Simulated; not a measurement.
## Single-point calculation of SiH5SO (charge +1)

The run: single-point calculation of SiH5SO, charge +1, SMILES [SiH3]O[SH2+]. Method and program: RHF-CCSD(T), frozen core/def2-TZVPP.

The geometry is a minimum found at another level. The geometry comes from this level: PBE0-D4/def2-TZVP.

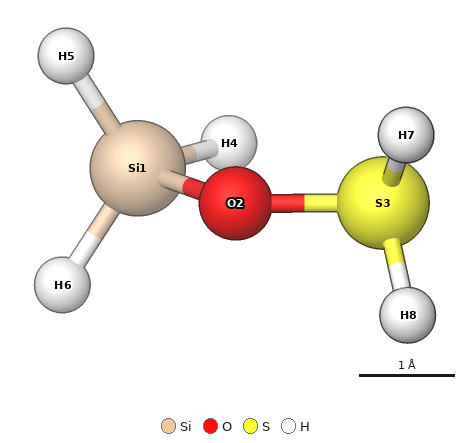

The structure as given in the input (ball-and-stick view, seen at a tilt; atoms are numbered from 1 in the order of the input).

### Input file
```yaml
crystal:
  periodic: [false, false, false]
  atoms:
    - {symbol: Si, position_ang: [-0.713218, 1.054073, -0.530933]}
    - {symbol: O, position_ang: [0.427162, 0.073936, 0.387593]}
    - {symbol: S, position_ang: [0.566505, -1.470011, 0.365017]}
    - {symbol: H, position_ang: [-1.512167, 0.055768, -1.271678]}
    - {symbol: H, position_ang: [0.153416, 1.887638, -1.378181]}
    - {symbol: H, position_ang: [-1.455794, 1.776321, 0.513090]}
    - {symbol: H, position_ang: [1.911778, -1.620534, 0.220618]}
    - {symbol: H, position_ang: [0.622320, -1.757192, 1.694484]}
basis:
  gaussian: {orbitals: def2-TZVPP}
total_charge: 1
correlation: {method: ccsd_t}
```

Run on 2 threads of Arm Neoverse V1, 95 GiB of memory available, shared host.

Launch command:
```bash
dft run in.yaml --threads 2 --pin off --events-out ev --progress --plain --max-ram 4352MiB
```

### Output
```
Functional definition: HF
  name "HF"
  cite "Fock, Z. Phys. 61, 126 (1930) doi:10.1007/BF01340294"
  parent pbe
  exchange = exact_x
  correlation = 0
1058 factors; integrals over basis functions are off by at most 9.5e-4 eV
mean field evaluation 1: about -20784.3458 eV, gradient 5.3e1 eV
mean field evaluation 2: about -20784.6191 eV, gradient 5.3e1 eV
mean field evaluation 4: about -20790.0868 eV, gradient 4.0e0 eV
mean field evaluation 8: about -20790.1632 eV, gradient 2.5e-1 eV
mean field evaluation 16: about -20784.3494 eV, gradient 5.3e1 eV
mean field -20790.16364102 eV, -764.0244217283 hartree, gradient 2.3e-6 eV, S^2 0.000000; 0 other end points of the search recorded, 0 dependent functions left out
11 core orbitals not correlated: weight in the atoms' cores, before any rotation towards them, 1.000 or more for the frozen orbitals, at most 0.000 for the correlated occupied ones
reference -20790.16364102 eV, -764.0244217283 hartree; 10, 10 occupied and 164, 164 virtual orbitals, 1058 factors
second order -14.55020838 eV of doubles, -0.00000000 eV of singles
cycle   1  -15.14994805 eV  change   -6.0e-1 eV  update   9.3e-2
cycle   2  -15.61059481 eV  change   -4.6e-1 eV  update   2.9e-2
cycle   3  -15.71382729 eV  change   -1.0e-1 eV  update   1.5e-2
cycle   4  -15.70402688 eV  change    9.8e-3 eV  update   3.3e-3
cycle   5  -15.70377430 eV  change    2.5e-4 eV  update   1.6e-3
cycle   6  -15.70415819 eV  change   -3.8e-4 eV  update   5.0e-4
cycle   7  -15.70397303 eV  change    1.9e-4 eV  update   2.3e-4
cycle   8  -15.70402978 eV  change   -5.7e-5 eV  update   8.0e-5
cycle   9  -15.70405298 eV  change   -2.3e-5 eV  update   3.0e-5
cycle  10  -15.70403576 eV  change    1.7e-5 eV  update   1.2e-5
```

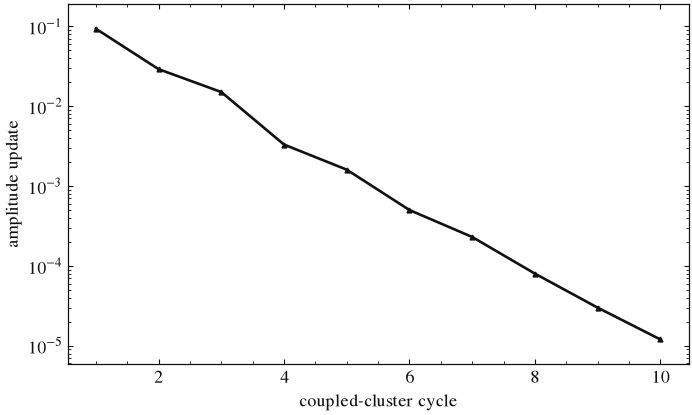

Convergence of the coupled-cluster equations: amplitude update against the coupled-cluster cycle. The residual falls at every step.

```
perturbative correction -0.56614954 eV, -0.0208056118 hartree
Total energy: -20806.43382631 eV, -764.6223400094 hartree
```

### Summary

```json
{"quantity": "outcome", "value": "converged"}
{"quantity": "total energy", "value": "−20806.4338 eV"}
{"quantity": "mean-field energy", "value": "−20790.1636 eV"}
{"quantity": "CCSD correlation", "value": "−15.7040 eV"}
{"quantity": "(T) correction", "value": "−0.5661 eV"}
{"quantity": "T1 diagnostic", "value": "0.013"}
{"quantity": "SCF solution under orbital rotations", "value": "stable"}
{"quantity": "wall time", "value": "41 s (CPU time 81 s)"}
{"quantity": "peak memory", "value": "1.7 GiB"}
```
